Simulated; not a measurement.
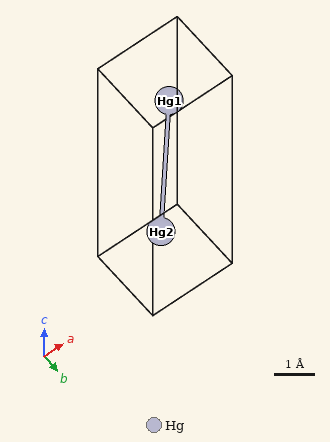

Figure 1. The structure (ball-and-stick view of the cell of the calculation, seen at an oblique angle; atoms are numbered from 1 in the order of the input).

Run report: Hg, single-point calculation

The run: single-point calculation of Hg (P6₃/mmc, 2 atoms in the cell). Method and program: DFT, r2SCAN, plane waves, PAW, no spin polarisation.

The structure derives from a Materials Project entry. Figures and captions count atoms from 1; the log counts them from 0 in places.

## Input
```yaml
crystal:
  lattice:
    - [3.453615363, 0.0, 0.0]
    - [-1.7268076815, 2.9909186393, 0.0]
    - [0.0, 0.0, 5.4626519673]
  atoms:
    - { symbol: Hg, position: [0.6666666667, 0.3333333333, 0.75] }
    - { symbol: Hg, position: [0.3333333333, 0.6666666667, 0.25] }
basis:
  ecutwfc: 500
kpoints:
  mp_grid: { grid: [18, 18, 9] }
hamiltonian:
  xc: r2scan
scf:
  occupations: { method: gaussian, width: 0.1 }
  mixing: { preconditioner: none }
output:
  forces: true
  eigenvalues: true
  stress: true
```

Hardware: 2 threads of Arm Neoverse V2, 24 GiB of memory available, shared host.

Launched with:
```bash
dft run input.yaml --threads 2 --pin off --max-ram 5120MiB --backend cpu --events-out ev --progress --plain --runs-dir out
```

## Output
```
Engine: dft, aarch64-unknown-linux-gnu
Pseudopotentials: kind: paw
Pseudopotential: Hg, paw, valence charge 20, recommended cutoff 500 eV (meta_gga), Hg.paw
Functional definition: r2SCAN
  parameter k0 = 0.174
  parameter k1 = 0.065
  parameter a1 = 4.9479
  exchange = r2scan_x(k0 = k0, k1 = k1, a1 = a1)
  correlation = r2scan_c
Crystal: 2 atoms, lattice volume = 56.426 Å³
Basis set: ecut = 500 eV, 1423 PW (Γ), exchange–correlation on 108×108×160 points (64 copies of the dense FFT grid, shifted against one another)
Bands: 24, of which v1, the nominal top of the filled ones, is band 20 counted from 1 (19 counted from 0)
Symmetry: 24 space group operations
Space group: P63/mmc (ITA 194), of the structure as read, at distance tolerance 3.8e-5 Å
k-points: 185 of 2916
Non-local potential: Hg, projectors of the file, l = 0: 3, l = 1: 2, l = 2: 2, l = 3: 1
PAW form: soft (Blöchl's): semilocal exchange-correlation on the pseudo side does not see the compensation charge
PAW frozen core: Hg, regenerated for the run's functional (the file was generated under x = pbe(κ = 0.804, μ = 0.2195149727645171), c = pbe(β = 0.06672455060314922))
PAW one-centre angular grid: Hg, 590 points (default); XC on 160 Gauss nodes
Initial density: superposition of atomic densities (neutral atoms: chi_scale 0, normalization atom), corrected by the library's trained network
Initial wavefunctions: pseudopotential atomic-orbital guess
Functional: x = r2scan, c = r2scan; τ floored in thin density (d = 2e-4 eV/Å³)
SCF iter   1: F=—  HF=-27655.660995 eV  |F-HF|=—  |Δ(HF+E_count)|=         —  Δρ=8.28e-3  dr2=5.29e-2  dr2_τ=1.65e-3  ethr=1.77e-3  ⟨swp⟩=5.8  Hψ=17231  notcnv=0
SCF iter   2: F=—  HF=-27655.648814 eV  |F-HF|=—  |Δ(HF+E_count)|=   1.22e-2  Δρ=3.19e-3  dr2=2.45e-3  dr2_τ=1.98e-3  ethr=1.32e-4  ⟨swp⟩=2.1  Hψ=8721  notcnv=0
SCF iter   3: F=—  HF=-27655.648561 eV  |F-HF|=—  |Δ(HF+E_count)|=   2.54e-4  Δρ=1.09e-3  dr2=4.86e-4  dr2_τ=2.50e-5  ethr=6.12e-6  ⟨swp⟩=2.0  Hψ=7342  notcnv=0
SCF iter   4: F=—  HF=-27655.648551 eV  |F-HF|=—  |Δ(HF+E_count)|=   9.20e-6  Δρ=4.75e-4  dr2=8.87e-5  dr2_τ=3.74e-6  ethr=1.22e-6  ⟨swp⟩=1.0  Hψ=4466  notcnv=0
SCF iter   5: F=—  HF=-27655.648554 eV  |F-HF|=—  |Δ(HF+E_count)|=   2.26e-6  Δρ=1.01e-4  dr2=3.57e-6  dr2_τ=2.50e-7  ethr=2.22e-7  ⟨swp⟩=2.1  Hψ=8148  notcnv=0
SCF iter   6: F=-27655.648553 eV  HF=-27655.648553 eV  |F-HF|=9.48e-9  |Δ(HF+E_count)|=   2.28e-7  Δρ=1.09e-5  dr2=4.73e-8  dr2_τ=2.18e-9  ethr=2.50e-10  ⟨swp⟩=3.2  Hψ=19258  notcnv=0
SCF 1 converged in 6 iterations: F = -27655.648553 eV  dr2 = 4.73e-8
  greatest PAW one-centre occupation: 1.001 electrons in one spin orbital (limit 2), on the Hg atom at site 1 (counted from 0), in its partial waves of l = 0
SCF converged after 6 iterations
Free energy (F): -27655.648553 eV
Harris-Foulkes:  -27655.648553 eV  (|F-HF|=9.48e-9)
Internal energy: -27655.648004 eV  (E = F + TS)
E sigma→0 (E₀):  -27655.648279 eV
Entropy (-TS):   -0.000549 eV (-0.275 meV/atom)
Fermi energy:    11.058516 eV
--- Per-component energies (eV) ---
  E_band       = -929.260877
  E_kinetic    = 1210.880410
  E_local      = -5556.400776  (includes V_loc(G=0)·N_el)
  E_nonlocal   = 148.466754
  E_hartree    = 2367.458085
  E_xc         = -416.547228
  E_vxc        = -580.320519  (∫ρ·V_xc dr)
  E_paw        = -19945.541667  (= ΣΔE_a)
  E_vpaw       = -927.477470  (= ΣTr[D̂ρ^β])
  E_aug_tail   = 0.000747  (compensation charges beyond the density's cutoff)
  E_vtau       = 40.684137  (kinetic-family band-sum trace: ∫τ·v_τ [+ j·A + Jᵃ·Aᵃ] dr)
  E_ewald      = -5463.666474
  E_core_change = -0.297855  (= ΣΔE_core)
  E_smearing   = -0.000549  (= −TS)
  E_closure    = -0.000000  (closes the sum)
  Σ components = -27655.648553   (vs F -27655.648553, Δ=0.00e0)
--- Forces (eV/Å), atoms counted from 1 ---
  atom   1  Hg     0.00000000     0.00000000     0.00000000
  atom   2  Hg     0.00000000    -0.00000000     0.00000000
  max |Σ_I F_I| component: 3.70e-17 eV/Å
--- Stress (GPa, compression-positive) ---
       -0.056137       0.000000       0.000000
        0.000000      -0.056137       0.000000
        0.000000       0.000000      -0.184516
  P = ⅓ Tr σ = -0.0989 GPa (-0.989 kbar)
--- Band table (eV; the first three rows and the last of 185) ---
  k-point 0: bands = ["-105.3039", "-105.3034", "-53.1467", "-53.1304", "-53.1304", "-53.1281", "-53.1269", "-53.1269", "3.6076", "4.0229", "4.6544", "4.6544", "4.6557", "4.7549", "4.7549", "4.8337", "4.8337", "5.3718", "5.3718", "9.7601", "10.8780", "22.4862", "22.4862", "24.0778"]
  k-point 1: bands = ["-105.3039", "-105.3035", "-53.1461", "-53.1303", "-53.1303", "-53.1286", "-53.1270", "-53.1270", "3.6835", "4.0376", "4.6307", "4.6307", "4.6467", "4.7415", "4.7415", "4.8769", "4.8769", "5.3664", "5.3664", "8.8619", "11.9166", "22.5399", "22.5399", "24.0506"]
  k-point 2: bands = ["-105.3039", "-105.3035", "-53.1445", "-53.1302", "-53.1300", "-53.1300", "-53.1273", "-53.1273", "3.8991", "4.0797", "4.5968", "4.5968", "4.6337", "4.7060", "4.7060", "4.9670", "4.9670", "5.3474", "5.3474", "7.7092", "13.4901", "22.6997", "22.6997", "23.0720"]
  k-point 184: bands = ["-105.3034", "-105.3034", "-53.1415", "-53.1415", "-53.1367", "-53.1358", "-53.1310", "-53.1310", "4.2865", "4.2865", "4.5615", "4.7043", "4.8534", "4.8534", "4.9659", "4.9807", "5.3819", "5.3819", "10.5578", "10.5578", "13.1915", "13.1915", "14.0234", "14.6957"]
```

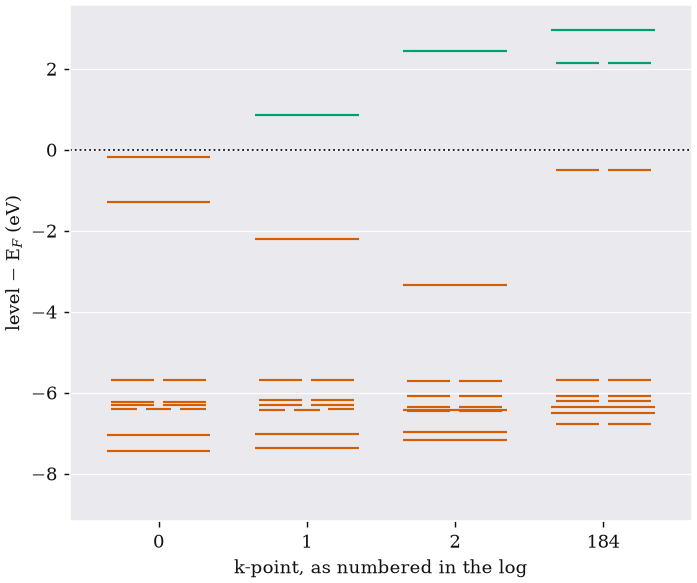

Figure 2. Kohn–Sham levels near the Fermi level (dotted) at the few k-points that the log prints; levels within 0.02 eV of each other stand side by side. The system is metallic on the full mesh.

## Results in brief

```json
{"quantity": "outcome", "value": "converged"}
{"quantity": "space group (tolerance 0.01 Å)", "value": "P6₃/mmc (194)"}
{"quantity": "electrons treated", "value": "40"}
{"quantity": "free energy", "value": "−27655.6486 eV"}
{"quantity": "Fermi energy", "value": "11.059 eV"}
{"quantity": "gap on the k-point mesh", "value": "none (metallic)"}
{"quantity": "pressure", "value": "−0.10 GPa"}
{"quantity": "largest force (length of the vector)", "value": "under 0.001 eV/Å"}
{"quantity": "wall time", "value": "10 s (CPU time 21 s)"}
{"quantity": "peak memory", "value": "0.6 GiB"}
```

Settings chosen away from the usual ones: scf.mixing.preconditioner set to none; kpoints.mp_grid.grid set to [18, 18, 9] (from [12, 12, 6]). Spin–orbit coupling is left out, which matters for Hg.
